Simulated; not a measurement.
# How the atoms of Cs₂Se vibrate

Cs₂Se (space group Fm3̄m, No. 225), with a = 8.122 Å. Drawn are two of the zone-centre modes. The arrows give direction and relative size of each atom's displacement. Modes computed with LDA by linear response (a plane-wave cutoff of 1170 eV and 6 × 6 × 6 k-points), at the computed lattice constants.

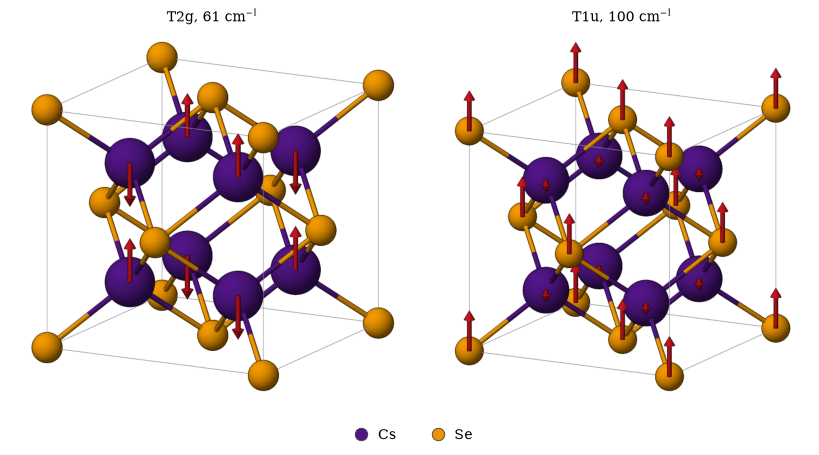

The T2g mode at 61 cm⁻¹ is threefold, so the motion can also point elsewhere; in it the Se atom stays at rest and the Cs atoms move. It absorbs no infrared light. The T1u mode at 100 cm⁻¹ is threefold, so the motion can also point elsewhere; in it Se has 77 % of the kinetic energy. It absorbs infrared light. For polar vibrations these are the transverse frequencies; the longitudinal partner, which the crystal's own electric field lifts, lies higher.

Whether Cs₂Se takes this structure at room conditions isn't tested here.

Cost of the run (DFPT phonons, LDA, Cs2Se, 3 atoms, k-mesh 6×6×6, cutoff 1170.1 eV): 82 s of wall time on 4 threads of Arm Neoverse V2, shared host.
